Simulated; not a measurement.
# Charge state 0 of B_N in AlN (F-43m)

Aim: the structure, spin and electronic states of B_N in AlN (F-43m) with charge 0. The model is a cell of 54 host atoms with 1 N taken out and 1 B put in.

Method: plane-wave PAW DFT, r2SCAN; relaxation and single points of a defect supercell.

### 1. Set-up

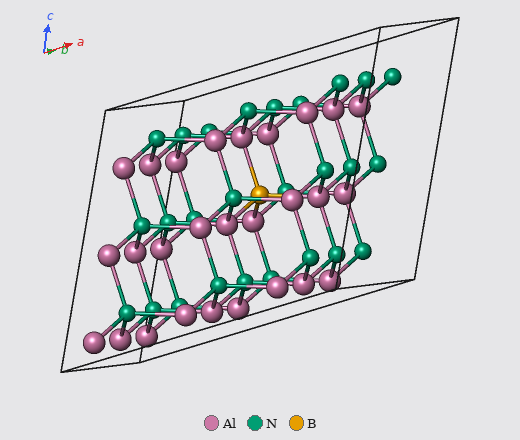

Start, viewed slightly off an axis; aluminium pink, nitrogen teal, boron orange.

The cell holds 54 atoms: 27 Al, 26 N and 1 B. Cell: a = 9.269 Å, b = 9.269 Å, c = 9.269 Å, α = 60.0°, β = 60.0°, γ = 60.0°. It derives from AlN (space group F-43m). Nearest the centre at fractional (0.417, 0.417, 0.417): B28 at 0.00 Å, Al29 at 1.89 Å, Al45 at 1.89 Å, Al33 at 1.89 Å, Al27 at 1.89 Å, N30 at 3.09 Å, N24 at 3.09 Å, N12 at 3.09 Å.

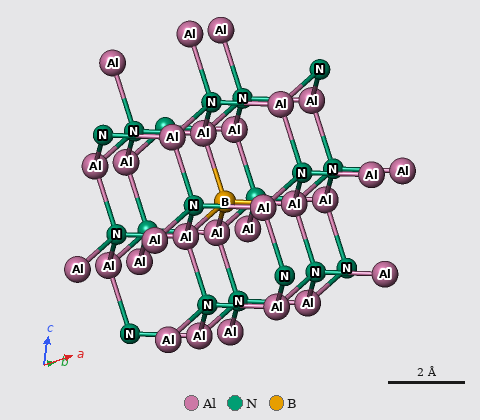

The atoms within 5 Å of the centre.

Structure file:

```xyz
54
Lattice="0.0000 6.5542 6.5542 6.5542 0.0000 6.5542 6.5542 6.5542 0.0000" Properties=species:S:1:pos:R:3 pbc="T T T"
Al    0.0000    0.0000    0.0000
N     1.0924    1.0924    1.0924
Al    2.1847    2.1847    0.0000
N     3.2771    3.2771    1.0924
Al    4.3695    4.3695    0.0000
N     5.4618    5.4618    1.0924
Al    2.1847    0.0000    2.1847
N     3.2771    1.0924    3.2771
Al    4.3695    2.1847    2.1847
N     5.4618    3.2771    3.2771
Al    6.5542    4.3695    2.1847
N     7.6466    5.4618    3.2771
Al    4.3695    0.0000    4.3695
N     5.4618    1.0924    5.4618
Al    6.5542    2.1847    4.3695
N     7.6466    3.2771    5.4618
Al    8.7389    4.3695    4.3695
N     9.8313    5.4618    5.4618
Al    0.0000    2.1847    2.1847
N     1.0924    3.2771    3.2771
Al    2.1847    4.3695    2.1847
N     3.2771    5.4618    3.2771
Al    4.3695    6.5542    2.1847
N     5.4618    7.6466    3.2771
Al    2.1847    2.1847    4.3695
N     3.2771    3.2771    5.4618
Al    4.3695    4.3695    4.3695
B     5.4618    5.4618    5.4618
Al    6.5542    6.5542    4.3695
N     7.6466    7.6466    5.4618
Al    4.3695    2.1847    6.5542
N     5.4618    3.2771    7.6466
Al    6.5542    4.3695    6.5542
N     7.6466    5.4618    7.6466
Al    8.7389    6.5542    6.5542
N     9.8313    7.6466    7.6466
Al    0.0000    4.3695    4.3695
N     1.0924    5.4618    5.4618
Al    2.1847    6.5542    4.3695
N     3.2771    7.6466    5.4618
Al    4.3695    8.7389    4.3695
N     5.4618    9.8313    5.4618
Al    2.1847    4.3695    6.5542
N     3.2771    5.4618    7.6466
Al    4.3695    6.5542    6.5542
N     5.4618    7.6466    7.6466
Al    6.5542    8.7389    6.5542
N     7.6466    9.8313    7.6466
Al    4.3695    4.3695    8.7389
N     5.4618    5.4618    9.8313
Al    6.5542    6.5542    8.7389
N     7.6466    7.6466    9.8313
Al    8.7389    8.7389    8.7389
N     9.8313    9.8313    9.8313
```

Known beforehand: the electronic dielectric constant, 4.64, and the static one, 8.51, computed on the host (DFPT, PBEsol, on the r2SCAN cell), and a cell off the functional's own equilibrium shifts the ionic part.

The cell's shortest repeat is 9.3 Å.

The total moment is held at 2 μB.

### 2. Geometry, r2SCAN

Random displacements of about 0.05 Å break the site symmetry at the start, so that the relaxation can reach a distorted minimum if there is one. Forces are taken at one point at (¼, ¼, ¼). The moment is locked at 2 μB to get this spin state; other moments, where tried, are runs of their own.

File q0_M2.relax/input.yaml:

```yaml
crystal:
  lattice:
    - [0.0, 6.55418986, 6.55418986]
    - [6.55418986, 0.0, 6.55418986]
    - [6.55418986, 6.55418986, 0.0]
  atoms:
    - { symbol: Al, position: [0.0, 0.0, 0.0] }
    - { symbol: "N", position: [0.08333333, 0.08333333, 0.08333333] }
    - { symbol: Al, position: [0.0, 0.0, 0.33333333] }
    - { symbol: "N", position: [0.08333333, 0.08333333, 0.41666667] }
    - { symbol: Al, position: [0.0, 0.0, 0.66666667] }
    - { symbol: "N", position: [0.08333333, 0.08333333, 0.75] }
    - { symbol: Al, position: [0.0, 0.33333333, 0.0] }
    - { symbol: "N", position: [0.08333333, 0.41666667, 0.08333333] }
    - { symbol: Al, position: [0.0, 0.33333333, 0.33333333] }
    - { symbol: "N", position: [0.08333333, 0.41666667, 0.41666667] }
    - { symbol: Al, position: [0.0, 0.33333333, 0.66666667] }
    - { symbol: "N", position: [0.08333333, 0.41666667, 0.75] }
    - { symbol: Al, position: [0.0, 0.66666667, 0.0] }
    - { symbol: "N", position: [0.08333333, 0.75, 0.08333333] }
    - { symbol: Al, position: [0.0, 0.66666667, 0.33333333] }
    - { symbol: "N", position: [0.08333333, 0.75, 0.41666667] }
    - { symbol: Al, position: [0.0, 0.66666667, 0.66666667] }
    - { symbol: "N", position: [0.08333333, 0.75, 0.75] }
    - { symbol: Al, position: [0.33333333, 0.0, 0.0] }
    - { symbol: "N", position: [0.41666667, 0.08333333, 0.08333333] }
    - { symbol: Al, position: [0.33333333, 0.0, 0.33333333] }
    - { symbol: "N", position: [0.41666667, 0.08333333, 0.41666667] }
    - { symbol: Al, position: [0.33333333, 0.0, 0.66666667] }
    - { symbol: "N", position: [0.41666667, 0.08333333, 0.75] }
    - { symbol: Al, position: [0.33333333, 0.33333333, 0.0] }
    - { symbol: "N", position: [0.41666667, 0.41666667, 0.08333333] }
    - { symbol: Al, position: [0.33333333, 0.33333333, 0.33333333] }
    - { symbol: B, position: [0.41666667, 0.41666667, 0.41666667] }
    - { symbol: Al, position: [0.33333333, 0.33333333, 0.66666667] }
    - { symbol: "N", position: [0.41666667, 0.41666667, 0.75] }
    - { symbol: Al, position: [0.33333333, 0.66666667, 0.0] }
    - { symbol: "N", position: [0.41666667, 0.75, 0.08333333] }
    - { symbol: Al, position: [0.33333333, 0.66666667, 0.33333333] }
    - { symbol: "N", position: [0.41666667, 0.75, 0.41666667] }
    - { symbol: Al, position: [0.33333333, 0.66666667, 0.66666667] }
    - { symbol: "N", position: [0.41666667, 0.75, 0.75] }
    - { symbol: Al, position: [0.66666667, 0.0, 0.0] }
    - { symbol: "N", position: [0.75, 0.08333333, 0.08333333] }
    - { symbol: Al, position: [0.66666667, 0.0, 0.33333333] }
    - { symbol: "N", position: [0.75, 0.08333333, 0.41666667] }
    - { symbol: Al, position: [0.66666667, 0.0, 0.66666667] }
    - { symbol: "N", position: [0.75, 0.08333333, 0.75] }
    - { symbol: Al, position: [0.66666667, 0.33333333, 0.0] }
    - { symbol: "N", position: [0.75, 0.41666667, 0.08333333] }
    - { symbol: Al, position: [0.66666667, 0.33333333, 0.33333333] }
    - { symbol: "N", position: [0.75, 0.41666667, 0.41666667] }
    - { symbol: Al, position: [0.66666667, 0.33333333, 0.66666667] }
    - { symbol: "N", position: [0.75, 0.41666667, 0.75] }
    - { symbol: Al, position: [0.66666667, 0.66666667, 0.0] }
    - { symbol: "N", position: [0.75, 0.75, 0.08333333] }
    - { symbol: Al, position: [0.66666667, 0.66666667, 0.33333333] }
    - { symbol: "N", position: [0.75, 0.75, 0.41666667] }
    - { symbol: Al, position: [0.66666667, 0.66666667, 0.66666667] }
    - { symbol: "N", position: [0.75, 0.75, 0.75] }
  host:
    repeats: [3, 3, 3]
    atoms:
      - { symbol: Al, position: [0.0, 0.0, 0.0] }
      - { symbol: "N", position: [0.25, 0.25, 0.25] }
basis:
  ecutwfc: 500
  xc_grid: 2
hamiltonian:
  xc: r2scan
  pseudopotentials: { kind: paw, paw: { folder: soft_1 } }
kpoints:
  mp_grid: { grid: [1, 1, 1], shift: [0.25, 0.25, 0.25] }
magnetization:
  spin_polarized: true
  initial_magnetization: 2
  spin_locking: { lock_magnetization: hard }
scf:
  occupations: { method: fixed }
  max_iter: 80
output:
  forces: true
  charged_corrections:
    epsilon: 4.64
    static_epsilon: 8.51
    defect_position: [0.416667, 0.416667, 0.416667]
relax:
  f_tol: 0.02
  max_steps: 80
  random_displacement: { amplitude: 0.05, seed: 5336 }
checkpoint:
  write: "../q0_M2.relax.run"
  compress: false
  write_wavefunctions: true
  write_every: 100000
```

On the command line:

```sh
dft run input.yaml --threads 4 --pin off --max-ram 7536MiB --backend cpu --events-out ev --progress --plain --runs-dir out
```

Numbers of over 12 decimals in the logs are rounded to 6 here.

Output:

```text
[... repeated set-up lines and file paths are left out, and long positions are rounded to six places ...]
Warning: This run holds its total moment fixed (magnetization.spin_locking.lock_magnetization: hard) and mixes its density by anderson or broyden (scf.mixing.algorithm, typed or taken by auto). [...]
Engine: dft, aarch64-unknown-linux-gnu
Pseudopotentials: kind: paw
Pseudopotential: Al, paw, valence charge 3, recommended cutoff 500 eV (meta_gga), soft_1/Al.paw
Pseudopotential: N, paw, valence charge 5, recommended cutoff 500 eV (meta_gga), soft_1/N.paw
Pseudopotential: B, paw, valence charge 3, recommended cutoff 500 eV (meta_gga), soft_1/B.paw
Functional definition: r2SCAN
  parameter k0 = 0.174
  parameter k1 = 0.065
  parameter a1 = 4.9479
  exchange = r2scan_x(k0 = k0, k1 = k1, a1 = a1)
  correlation = r2scan_c
Crystal: 54 atoms, lattice volume = 563.102 Å³
Basis set: ecut = 500 eV, 14331 PW (Γ), exchange–correlation on 144×144×144 points (8 copies of the dense FFT grid, shifted against one another)
Bands: 162, of which v1, the nominal top of the filled ones, is band 107 counted from 1 (106 counted from 0)
Symmetry: 1 space group operations
k-points: 1
Non-local potential: Al, projectors of the file, l = 0: 2, l = 1: 2, l = 2: 1
Non-local potential: N, projectors of the file, l = 0: 2, l = 1: 2, l = 2: 1
Non-local potential: B, projectors of the file, l = 0: 2, l = 1: 2, l = 2: 1
PAW form: soft (Blöchl's): semilocal exchange-correlation on the pseudo side does not see the compensation charge
PAW frozen core: Al, regenerated for the run's functional (the file was generated under x = pbe(κ = 0.804, μ = 0.219515), c = pbe(β = 0.066725))
PAW frozen core: N, regenerated for the run's functional (the file was generated under x = pbe(κ = 0.804, μ = 0.219515), c = pbe(β = 0.066725))
PAW frozen core: B, regenerated for the run's functional (the file was generated under x = pbe(κ = 0.804, μ = 0.219515), c = pbe(β = 0.066725))
PAW one-centre angular grid: Al, 302 points (default); XC on 160 Gauss nodes
PAW one-centre angular grid: N, 302 points (default); XC on 160 Gauss nodes
PAW one-centre angular grid: B, 302 points (default); XC on 223 of its mesh's 2233 points in the sphere
Initial density: superposition of atomic densities (chi_scale 0.1, normalization cell, long waves kept (reshape's long-wave potential 0.19 eV rms))
Starting moments: Σ|m| = 2 μB on 54 of 54 sites
Initial wavefunctions: pseudopotential atomic-orbital guess
Functional: x = r2scan, c = r2scan; τ floored in thin density (d = 2e-4 eV/Å³)
SCF iter   1: F=—  HF=-24855.545279 eV  |F-HF|=—  |Δ(HF+E_count)|=         —  Δρ=6.82e-2 (↑6.82e-2 ↓6.60e-2)  dr2=1.27e2  dr2_τ=3.60e0  dr2_m=3.52e-1  M=2.000 μB ∫|m|=2.014 μB  β_m=1.20  ethr=3.10e-3  ⟨swp⟩=5.0  Hψ=1052  notcnv=0  defer=102
preconditioner: auto → Resta (q_TF=auto, 2.322 Å⁻¹)  ε∞=3.3  [insulator: Δε(μ)=0.206 eV  Ē_g=14.970 eV  n_scr=112 (ndim 8)  ℏωp=22.9 eV  f_vac=0.000  ε∞_Penn≈3.3]
spin=Collinear: Resta preconditioning applied to the charge; magnetization (m = ρ↑ − ρ↓) channel mixes plain (no charge-response kernel on spin).
SCF iter   2: F=—  HF=-24831.518685 eV  |F-HF|=—  |Δ(HF+E_count)|=    2.40e1  Δρ=3.56e-2 (↑3.56e-2 ↓3.56e-2)  dr2=3.65e1  dr2_τ=2.59e-1  dr2_m=2.05e-2  M=2.000 μB ∫|m|=2.238 μB  β_m=1.20  ethr=3.10e-3  ⟨swp⟩=3.0  Hψ=565  notcnv=0  defer=105  κ⁻¹=1.0e0(r=1)
SCF iter   3: F=—  HF=-24826.912332 eV  |F-HF|=—  |Δ(HF+E_count)|=    4.61e0  Δρ=1.77e-2 (↑1.76e-2 ↓1.77e-2)  dr2=4.50e0  dr2_τ=4.78e-2  dr2_m=1.56e-2  M=2.000 μB ∫|m|=2.259 μB  β_m=1.20  ethr=3.10e-3  ⟨swp⟩=3.0  Hψ=449  notcnv=0  defer=105  κ⁻¹=6.3e-2(r=2)
SCF iter   4: F=—  HF=-24827.436905 eV  |F-HF|=—  |Δ(HF+E_count)|=   5.25e-1  Δρ=1.18e-2 (↑1.16e-2 ↓1.18e-2)  dr2=1.56e0  dr2_τ=2.27e-2  dr2_m=7.99e-4  M=2.000 μB ∫|m|=2.207 μB  β_m=1.20  ethr=2.10e-3  ⟨swp⟩=2.0  Hψ=506  notcnv=0  defer=106  κ⁻¹=7.2e-3(r=3)
SCF iter   5: F=—  HF=-24827.589378 eV  |F-HF|=—  |Δ(HF+E_count)|=   1.52e-1  Δρ=2.15e-3 (↑1.77e-3 ↓2.15e-3)  dr2=7.69e-2  dr2_τ=9.03e-4  dr2_m=1.89e-3  M=2.000 μB ∫|m|=2.192 μB  β_m=1.20  ethr=7.29e-4  ⟨swp⟩=2.0  Hψ=390  notcnv=0  defer=105  κ⁻¹=4.5e-4(r=4)
SCF iter   6: F=—  HF=-24827.602719 eV  |F-HF|=—  |Δ(HF+E_count)|=   1.33e-2  Δρ=1.05e-3 (↑1.02e-3 ↓1.05e-3)  dr2=2.13e-2  dr2_τ=2.36e-4  dr2_m=1.18e-4  M=2.000 μB ∫|m|=2.186 μB  β_m=1.20  ethr=3.59e-5  ⟨swp⟩=2.5  Hψ=507  notcnv=0  defer=106  κ⁻¹=2.7e-4(r=5)
SCF iter   7: F=—  HF=-24827.607010 eV  |F-HF|=—  |Δ(HF+E_count)|=   4.29e-3  Δρ=4.30e-4 (↑4.22e-4 ↓4.30e-4)  dr2=2.06e-3  dr2_τ=3.77e-5  dr2_m=4.07e-5  M=2.000 μB ∫|m|=2.185 μB  β_m=1.20  ethr=9.94e-6  ⟨swp⟩=2.0  Hψ=389  notcnv=0  defer=106  κ⁻¹=2.8e-5(r=6)
SCF iter   8: F=—  HF=-24827.607373 eV  |F-HF|=—  |Δ(HF+E_count)|=   3.63e-4  Δρ=2.71e-4 (↑2.71e-4 ↓2.69e-4)  dr2=9.34e-4  dr2_τ=1.29e-5  dr2_m=6.19e-6  M=2.000 μB ∫|m|=2.184 μB  β_m=1.20  ethr=9.63e-7  ⟨swp⟩=2.0  Hψ=389  notcnv=0  defer=106  κ⁻¹=4.3e-6(r=7)
SCF iter   9: F=—  HF=-24827.607689 eV  |F-HF|=—  |Δ(HF+E_count)|=   3.16e-4  Δρ=6.31e-5 (↑6.31e-5 ↓6.31e-5)  dr2=8.17e-5  dr2_τ=8.04e-7  dr2_m=1.91e-6  M=2.000 μB ∫|m|=2.184 μB  β_m=1.20  ethr=4.36e-7  ⟨swp⟩=2.0  Hψ=389  notcnv=0  defer=106  κ⁻¹=5.4e-7(r=8)
[...]
relax step   3: F+E_penalty+E_count = -24829.56402715 eV  Δ(F+E_penalty+E_count) = -2.391e-1 eV  max|allowed force component| = 1.946e0 eV/Å  Δτ_max = 0.2000 Å  (7 SCF iters, dr2 threshold 9.23e-5 eV, accepted)
relax step   4: F+E_penalty+E_count = -24829.85851271 eV  Δ(F+E_penalty+E_count) = -2.945e-1 eV  max|allowed force component| = 2.516e-1 eV/Å  Δτ_max = 0.1493 Å  (7 SCF iters, dr2 threshold 1.00e-4 eV, accepted)
relax step   5: F+E_penalty+E_count = -24829.86873025 eV  Δ(F+E_penalty+E_count) = -1.022e-2 eV  max|allowed force component| = 4.638e-2 eV/Å  Δτ_max = 0.0189 Å  (7 SCF iters, dr2 threshold 3.96e-6 eV, accepted)
relax step   6: F+E_penalty+E_count = -24829.86778251 eV  Δ(F+E_penalty+E_count) = +9.477e-4 eV  max|allowed force component| = 1.453e-1 eV/Å  Δτ_max = 0.0236 Å  (10 SCF iters, rejected (line search))
[...]
relax step   7: F+E_penalty+E_count = -24829.87000282 eV  Δ(F+E_penalty+E_count) = -1.273e-3 eV  max|allowed force component| = 1.748e-2 eV/Å  Δτ_max = 0.0085 Å  (9 SCF iters, accepted)
NSCF: frozen V_eff on 1 k-points
the band table was solved once a step of the walk had ended and its energy, with any forces and stress, was formed, with the checks that follow a solve (1862 applications of the Hamiltonian). They found nothing against the state; [...]
iter 1 solved again at ethr=6.56e-12 eV; its pass at ethr=3.10e-3 eV (dr2=1.40e-8 eV) is discarded
SCF iter   1: F=—  HF=-24829.870003 eV  |F-HF|=—  |Δ(HF+E_count)|=         —  Δρ=9.22e-7 (↑9.12e-7 ↓9.22e-7)  dr2=1.40e-8  dr2_τ=1.19e-10  dr2_m=3.52e-10  M=2.000 μB ∫|m|=2.182 μB  β_m=1.20  ethr=6.56e-12  ⟨swp⟩=1.0  Hψ=906  notcnv=0
SCF iter   2: F=-24829.870003 eV  HF=-24829.870003 eV  |F-HF|=4.48e-9  |Δ(HF+E_count)|=   5.88e-9  Δρ=6.51e-7 (↑6.45e-7 ↓6.51e-7)  dr2=7.79e-9  dr2_τ=4.10e-11  dr2_m=8.52e-11  M=2.000 μB ∫|m|=2.182 μB  ethr=6.56e-12  ⟨swp⟩=3.0  Hψ=708  notcnv=0
SCF 8 converged in 2 iterations: F = -24829.870003 eV  dr2 = 7.79e-9
NSCF: frozen V_eff on 1 k-points
the band table was solved once a step of the walk had ended and its energy, with any forces and stress, was formed, with the checks that follow a solve (1261 applications of the Hamiltonian). They found nothing against the state; [...]
SCF converged after 2 iterations
Stability not checked: this state was not tested for a lower state beside it, because the mixer in use, unlike msr1, does not test its closes by its own steps (another_mixer; see scf.mixing.algorithm and scf.lower_state_search)
Magnetization: 2.0000 μB (108.0000 up, 106.0000 down)
Absolute magnetization: 2.1877 μB (∫|ρ↑−ρ↓|, with the PAW one-centre terms)
Spin contamination: 0.0121 ħ² per cell (⟨S²⟩ above its minimum at these occupations)
Per-site moments (μB) at R_I (Å): [(-1.321345344819703e-5, 0.779956), (-0.00223074, 0.778304), (0.0019349, 0.774883), [... 51 left out ...]
Free energy (F): -24829.870003 eV
Harris-Foulkes:  -24829.870003 eV  (|F-HF|=4.48e-9)
Internal energy: -24829.870003 eV  (E = F + TS)
E sigma→0 (E₀):  -24829.870003 eV
Fermi energy:    8.424957 (↑ 8.111309, ↓ 8.424957) eV
--- Per-component energies (eV) ---
  E_band       = 325.117222
  E_kinetic    = 4192.969516
  E_local      = -5573.932482  (includes V_loc(G=0)·N_el)
  E_nonlocal   = 1153.858975
  E_hartree    = 2087.743105
  E_xc         = -2573.848745
  E_vxc        = -3141.361370  (∫ρ·V_xc dr)
  E_paw        = -16286.684567  (= ΣΔE_a)
  E_vpaw       = -648.343326  (= ΣTr[D̂ρ^β])
  E_aug_tail   = -0.000174  (compensation charges beyond the density's cutoff)
  E_vtau       = 166.439866  (kinetic-family band-sum trace: ∫τ·v_τ [+ j·A + Jᵃ·Aᵃ] dr)
  E_ewald      = -7827.565585
  E_core_change = -2.410046  (= ΣΔE_core)
  E_smearing   = -0.000000  (= −TS)
  E_closure    = 0.000000  (closes the sum)
  Σ components = -24829.870003   (vs F -24829.870003, Δ=0.00e0)
--- Forces (eV/Å), atoms counted from 1 ---
  atom   1  Al    -0.00426962    -0.00008877    -0.00368082
  atom   2  N      0.00125039    -0.00123639     0.00350993
  [... 9 atoms left out ...]
  atom  12  N      0.00314728     0.00257107     0.00586291
  [... 3 atoms left out ...]
  atom  16  N      0.00441410    -0.00098492    -0.00364087
  [... 10 atoms left out ...]
  atom  27  Al     0.01720183     0.00872778    -0.00167903
  atom  28  B     -0.01067748    -0.00616764    -0.00834898
  atom  29  Al    -0.00340537    -0.00291413    -0.00851580
  atom  30  N     -0.00034232     0.00019499     0.00519082
  [... 2 atoms left out ...]
  atom  33  Al    -0.00242673     0.00055327     0.01207827
  atom  34  N     -0.00176596     0.00052102    -0.00225242
  [... 10 atoms left out ...]
  atom  45  Al     0.00855795     0.00283791     0.01576769
  atom  46  N     -0.00275059    -0.00267825    -0.00269445
  [... 8 atoms left out ...]
  max |Σ_I F_I| component: 1.42e-2 eV/Å
--- Band table (eV) ---
  k-point 0 ↑: bands = ["-8.9437", "-8.2168", "-7.8459", "-7.8456", [... 154 left out ...] "18.0709", "18.4096", "18.7118", "18.7121"]
  k-point 0 ↓: bands = ["-8.9166", "-8.1864", "-7.8011", "-7.8005", [... 154 left out ...] "18.1763", "18.5044", "18.7547", "18.7548"]
--- Relaxed structure (7 steps of the walk, 6 accepted, 0 SCFs on fresh bases) ---
  F+E_penalty+E_count = -24829.87000282 eV   max|allowed force component| = 1.748e-2 eV/Å
  atoms:
    - { symbol: Al, position: [-0.000313, -0.000374, -0.000296] }
    - { symbol: N, position: [0.083224, 0.083185, 0.083341] }
    [... 9 atoms left out ...]
    - { symbol: N, position: [0.081675, 0.417238, 0.751920] }
    [... 3 atoms left out ...]
    - { symbol: N, position: [0.081561, 0.751783, 0.417410] }
    [... 10 atoms left out ...]
    - { symbol: Al, position: [0.325917, 0.325577, 0.325269] }
    - { symbol: B, position: [0.412220, 0.412483, 0.412766] }
    - { symbol: Al, position: [0.330787, 0.330865, 0.681710] }
    - { symbol: N, position: [0.417832, 0.417804, 0.753777] }
    [... 2 atoms left out ...]
    - { symbol: Al, position: [0.330498, 0.681564, 0.330918] }
    - { symbol: N, position: [0.417748, 0.753642, 0.417794] }
    [... 10 atoms left out ...]
    - { symbol: Al, position: [0.681455, 0.330406, 0.330786] }
    - { symbol: N, position: [0.753565, 0.417650, 0.417755] }
    [... 8 atoms left out ...]
```

It took 2.3 min on 4 threads of Arm Neoverse V1, shared host; peak memory 1.8 GiB; 8.9 min of CPU time.

(Part 1 of 2 ends here.)

[Logs are printed without paths, hosts, clocks, repeated set-up lines and the standing remarks that a program may print on its own settings, such as how far it seeks lower states.]

[Hosts, paths, dates, database ids (printed as entryN), source tags and the programs' standing remarks are cut or masked in the printed files.]

[A defect's name tells the site on which it was built; relaxed atoms can leave that site.]

[For some hosts the program warned that the k-mesh of the response run may be too coarse for force constants and the static dielectric constant; such warnings are not shown here.]
